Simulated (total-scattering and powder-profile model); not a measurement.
# Reading crystallite size from peak widths: Sr₂FeCoO₆

Sr₂FeCoO₆ in the triclinic space group P1; a = 5.480 Å, b = 5.525 Å, c = 9.513 Å, α = 74.2°, β = 73.4° and γ = 60.4° (computed by DFT). The lines were simulated for X-rays of 0.8266 Å with everything equal but the crystallites: large ones, ones of 100 nm and 50 nm, and ones with a microstrain of 0.2 %. The left panel shows the shape that the simulation gives one line, without its neighbours; the right one shows the widths of all lines.

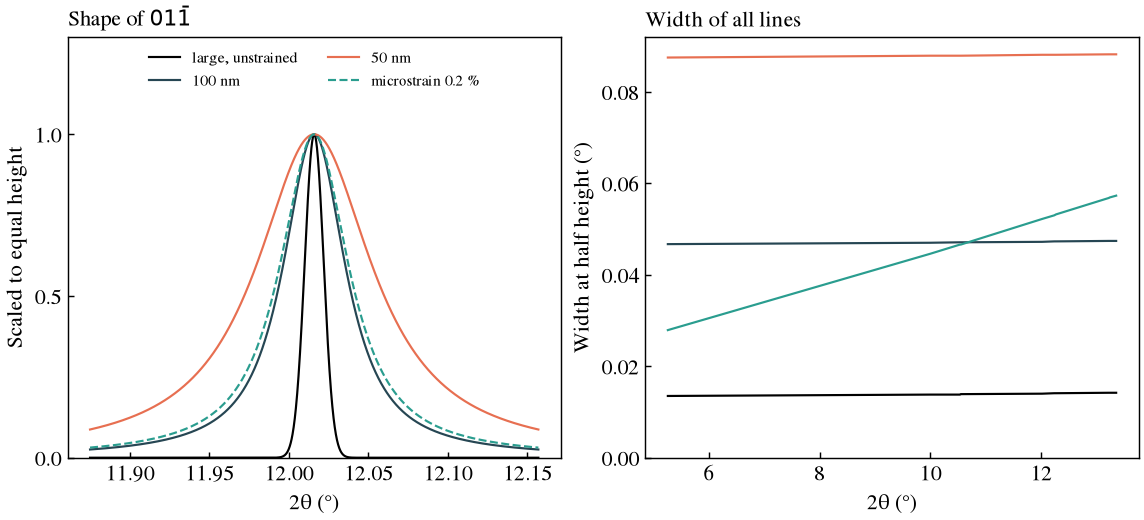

(011̄) at 12.0° is 0.014° wide for large, unstrained crystallites, which is the instrument's share, and 0.088° for crystallites of 50 nm. Scherrer's formula D = 0.9λ/(β cos θ), with the difference of 0.074° as β, gives 58 nm against the 50 nm put in; the two widths don't simply add, since the instrument's part is Gaussian and that of the size Lorentzian. Microstrain, a spread of the lattice constants, broadens lines by 4ε tan θ and so acts most at high angles, while the size broadens them by 1/cos θ, nearly evenly at low angles. That difference tells the two apart. The structure is taken as given: this run doesn't tell whether it is the form that the compound takes at room conditions.

Measured cost of a run of the study that this comes from (pymatgen, X-ray powder pattern, Sr2FeCoO6): 1.2 s on 1 thread of Arm Neoverse V2, shared host.
